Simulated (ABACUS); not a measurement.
NaI: band-structure run (part 1 of 2)

System: NaI (2 atoms in the cell).
Method: Kohn-Sham DFT of a periodic cell, LDA, PseudoDojo NC SR 0.4.1 LDA stringent, no spin polarisation (ABACUS 3.10.1).

The structure derives from an entry of the Crystallography Open Database. It belongs to a series of runs on one base structure; here: bands on the converged density.

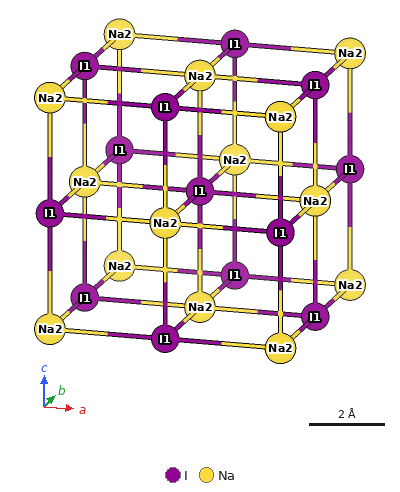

**Figure 1.** The input geometry (ball-and-stick view of the cell 4 times as large as that of the calculation, set on its symmetry axes, seen slightly off an axis; atoms are numbered from 1 in the order of the input). Near neighbours in the crystal (not all of them lie inside the picture): I has 6 Na at 3.24 Å; Na has 6 I at 3.24 Å.

### Input
```
INPUT_PARAMETERS
suffix              NaI
calculation         nscf
basis_type          pw
pseudo_dir          ./
symmetry            -1
dft_functional      pz
ecutwfc             89.0
pseudo_rcut         10
nspin               1
nbands              23
ks_solver           dav
smearing_method     fd
smearing_sigma      0.00367493
scf_thr             1e-08
scf_nmax            100
mixing_type         broyden
mixing_beta         0.7
init_chg            file
pw_diag_thr         1e-07
out_band            1
kpar                4
```

### File STRU
```
ATOMIC_SPECIES
I 126.9045 I.upf
Na 22.9898 Na.upf

LATTICE_CONSTANT
1.8897261246

LATTICE_VECTORS
-3.2364000000 0.0000000000 3.2364000000
0.0000000000 3.2364000000 3.2364000000
-3.2364000000 3.2364000000 0.0000000000

ATOMIC_POSITIONS
Direct

I
0.0
1
0.5000000000 0.5000000000 0.5000000000 1 1 1

Na
0.0
1
0.0000000000 0.0000000000 0.0000000000 1 1 1
```

### File KPT
```
K_POINTS
12
Line
0.00000000 0.00000000 0.00000000 10 // G
0.50000000 0.00000000 0.50000000 10 // X
0.50000000 0.25000000 0.75000000 10 // W
0.37500000 0.37500000 0.75000000 10 // K
0.00000000 0.00000000 0.00000000 10 // G
0.50000000 0.50000000 0.50000000 10 // L
0.62500000 0.25000000 0.62500000 10 // U
0.50000000 0.25000000 0.75000000 10 // W
0.50000000 0.50000000 0.50000000 10 // L
0.37500000 0.37500000 0.75000000 1 // K
0.62500000 0.25000000 0.62500000 10 // U
0.50000000 0.00000000 0.50000000 1 // X
```

Hardware: 4 threads of AMD EPYC (Zen 5), 16 GiB of memory available, shared host.

Command:
```bash
OMP_NUM_THREADS=1 mpirun -np 4 abacus > log
```

### What the program printed
```
ABACUS v3.10.1

               Atomic-orbital Based Ab-initio Computation at UStc

 ------------------------------------------------------------------------------------

 READING GENERAL INFORMATION
                           global_out_dir = OUT.NaI/
                           global_in_card = INPUT
                               pseudo_dir = ./
                              orbital_dir =
                                    DSIZE = 4
                                    GSIZE = 1

 READING UNITCELL INFORMATION
                                    ntype = 2
                  lattice constant (Bohr) = 1.88973
              lattice constant (Angstrom) = 1

 READING ATOM TYPE 1
                               atom label = I
                      L=0, number of zeta = 1
                      L=1, number of zeta = 1
                      L=2, number of zeta = 1
             number of atom for this type = 1

 READING ATOM TYPE 2
                               atom label = Na
                      L=0, number of zeta = 1
                      L=1, number of zeta = 1
                      L=2, number of zeta = 1
             number of atom for this type = 1

                        TOTAL ATOM NUMBER = 2
DIRECT COORDINATES
    atom                   x                   y                   z     mag                  vx                  vy                  vz
taud_I1            0.5000000000        0.5000000000        0.5000000000  0.0000        0.0000000000        0.0000000000        0.0000000000
taud_Na1            0.0000000000        0.0000000000        0.0000000000  0.0000        0.0000000000        0.0000000000        0.0000000000

                          Volume (Bohr^3) = 457.523
                             Volume (A^3) = 67.7979

 Lattice vectors: (Cartesian coordinate: in unit of a_0)
              -3.2364                  +0             +3.2364
                   +0             +3.2364             +3.2364
              -3.2364             +3.2364                  +0
 Reciprocal vectors: (Cartesian coordinate: in unit of 2 pi/a_0)
            -0.154493           -0.154493           +0.154493
            +0.154493           +0.154493           +0.154493
            -0.154493           +0.154493           -0.154493
 The esolver type has been set to : ksdft_pw

                PAO radial cut off (Bohr) = 10

 Read in pseudopotential file is I.upf
                     pseudopotential type = NC
          exchange-correlation functional = SLA PW NOGXNOGC
                 nonlocal core correction = 1
                        valence electrons = 17
                                     lmax = 2
                           number of zeta = 3
                     number of projectors = 6
                           L of projector = 0
                           L of projector = 0
                           L of projector = 1
                           L of projector = 1
                           L of projector = 2
                           L of projector = 2
 XC functional updated to : pz
          exchange-correlation functional = PZ
                PAO radial cut off (Bohr) = 10

 Read in pseudopotential file is Na.upf
                     pseudopotential type = NC
          exchange-correlation functional = SLAPWNOGXNOGC
                 nonlocal core correction = 0
                        valence electrons = 9
                                     lmax = 1
                           number of zeta = 3
                     number of projectors = 4
                           L of projector = 0
                           L of projector = 0
                           L of projector = 1
                           L of projector = 1
 XC functional updated to : pz
          exchange-correlation functional = PZ
     initial pseudo atomic orbital number = 14

 SETUP THE ELECTRONS NUMBER
             electron number of element I = 17
       total electron number of element I = 17
            electron number of element Na = 9
      total electron number of element Na = 9
            AUTOSET number of electrons:  = 26
                           occupied bands = 13
                                   NBANDS = 23
                                   NLOCAL = 18

%%%%%%%%%%%%%%%%%%%%%%%%%%%%%%%%%%%%%%%%%%%%%%%%%%%%%%%%%%%%%%%%%%%%%%%%%%%%%%%%%%%%%%%%%%%%%%%%%%%%%%%%%%
 Warning: the number of valence electrons in pseudopotential > 7 for I: [Kr] 4d10 5s2 5p5
 Warning: the number of valence electrons in pseudopotential > 1 for Na: [Ne] 3s1
 Pseudopotentials with additional electrons can yield (more) accurate outcomes, but may be less efficient.
 If you're confident that your chosen pseudopotential is appropriate, you can safely ignore this warning.
%%%%%%%%%%%%%%%%%%%%%%%%%%%%%%%%%%%%%%%%%%%%%%%%%%%%%%%%%%%%%%%%%%%%%%%%%%%%%%%%%%%%%%%%%%%%%%%%%%%%%%%%%%

 SETUP THE PLANE WAVE BASIS
 energy cutoff for charge/potential (unit:Ry) = 356
            fft grid for charge/potential = [ 54, 54, 54 ]
                        fft grid division = [ 1, 1, 1 ]
        big fft grid for charge/potential = [ 54, 54, 54 ]
                                     nbxx = 157464
                                     nrxx = 157464

 SETUP PLANE WAVES FOR CHARGE/POTENTIAL
                    number of plane waves = 51733
                         number of sticks = 1813

 PARALLEL PW FOR CHARGE/POTENTIAL
     PROC   COLUMNS(POT)             PW
        1           1813          51733
 --------------- sum -------------------
        1           1813          51733
                            number of |g| = 453
                                  max |g| = 32.174
                                  min |g| = 0

----------- Double Check Mixing Parameters Begin ------------
mixing_type: broyden
mixing_beta: 0.7
mixing_gg0: 1
mixing_gg0_min: 0.1
mixing_ndim: 8
----------- Double Check Mixing Parameters End ------------

 SETUP K-POINTS
                                    nspin = 1
                                   nkstot = 102
K-POINTS DIRECT COORDINATES
 KPOINTS    DIRECT_X    DIRECT_Y    DIRECT_Z  WEIGHT
       1  0.00000000  0.00000000  0.00000000  1.0000
       2  0.05000000  0.00000000  0.05000000  1.0000
       3  0.10000000  0.00000000  0.10000000  1.0000
       4  0.15000000  0.00000000  0.15000000  1.0000
       5  0.20000000  0.00000000  0.20000000  1.0000
       6  0.25000000  0.00000000  0.25000000  1.0000
       7  0.30000000  0.00000000  0.30000000  1.0000
       8  0.35000000  0.00000000  0.35000000  1.0000
       9  0.40000000  0.00000000  0.40000000  1.0000
      10  0.45000000  0.00000000  0.45000000  1.0000
      11  0.50000000  0.00000000  0.50000000  1.0000
      12  0.50000000  0.02500000  0.52500000  1.0000
      13  0.50000000  0.05000000  0.55000000  1.0000
      14  0.50000000  0.07500000  0.57500000  1.0000
      15  0.50000000  0.10000000  0.60000000  1.0000
      16  0.50000000  0.12500000  0.62500000  1.0000
      17  0.50000000  0.15000000  0.65000000  1.0000
      18  0.50000000  0.17500000  0.67500000  1.0000
      19  0.50000000  0.20000000  0.70000000  1.0000
      20  0.50000000  0.22500000  0.72500000  1.0000
      21  0.50000000  0.25000000  0.75000000  1.0000
      22  0.48750000  0.26250000  0.75000000  1.0000
      23  0.47500000  0.27500000  0.75000000  1.0000
      24  0.46250000  0.28750000  0.75000000  1.0000
      25  0.45000000  0.30000000  0.75000000  1.0000
      26  0.43750000  0.31250000  0.75000000  1.0000
      27  0.42500000  0.32500000  0.75000000  1.0000
      28  0.41250000  0.33750000  0.75000000  1.0000
      29  0.40000000  0.35000000  0.75000000  1.0000
      30  0.38750000  0.36250000  0.75000000  1.0000
[... 72 further k points ...]

           k-point number in this process = 26
       minimum distributed K point number = 25

[... K-POINTS CARTESIAN COORDINATES: 26 rows ...]

[... K-POINTS DIRECT COORDINATES: 26 rows ...]

 SETUP PLANE WAVES FOR WAVE FUNCTIONS
     energy cutoff for wavefunc (unit:Ry) = 89
              fft grid for wave functions = [ 54, 54, 54 ]
                    number of plane waves = 7799
                         number of sticks = 511

 PARALLEL PW FOR WAVE FUNCTIONS
     PROC   COLUMNS(POT)             PW
        1            511           7799
 --------------- sum -------------------
        1            511           7799

 SETUP NONLOCAL PSEUDOPOTENTIALS IN PLANE WAVE BASIS
 I non-local projectors:
 projector 1 L=0
 projector 2 L=0
 projector 3 L=1
 projector 4 L=1
 projector 5 L=2
 projector 6 L=2
 Na non-local projectors:
 projector 1 L=0
 projector 2 L=0
 projector 3 L=1
 projector 4 L=1
      TOTAL NUMBER OF NONLOCAL PROJECTORS = 26

 Init Non-Local PseudoPotential table :
 Init Non-Local-Pseudopotential done.

                                     npwx = 6588

 Make real space PAO into reciprocal space.
       max mesh points in Pseudopotential = 1001
     dq(describe PAO in reciprocal space) = 0.01
                                    max q = 1136

 number of pseudo atomic orbitals for I is 3
WARNING: norm of atomic wavefunction # 3 of atomic type I is 0.999993, renormalized

 number of pseudo atomic orbitals for Na is 3
WARNING: norm of atomic wavefunction # 3 of atomic type Na is 0.997231, renormalized

 -------------------------------------------
 NONSELF-CONSISTENT
 -------------------------------------------
                                 init_chg = file
 try to read charge from file
 Read in the charge density: OUT.NaI//NaI-CHARGE-DENSITY.restart

 PW ALGORITHM --------------- ION=   1  ELEC=   1--------------------------------

 k(1/102) Iter steps (avg)=10 threshold=1e-07

 k(2/102) Iter steps (avg)=9 threshold=1e-07
```
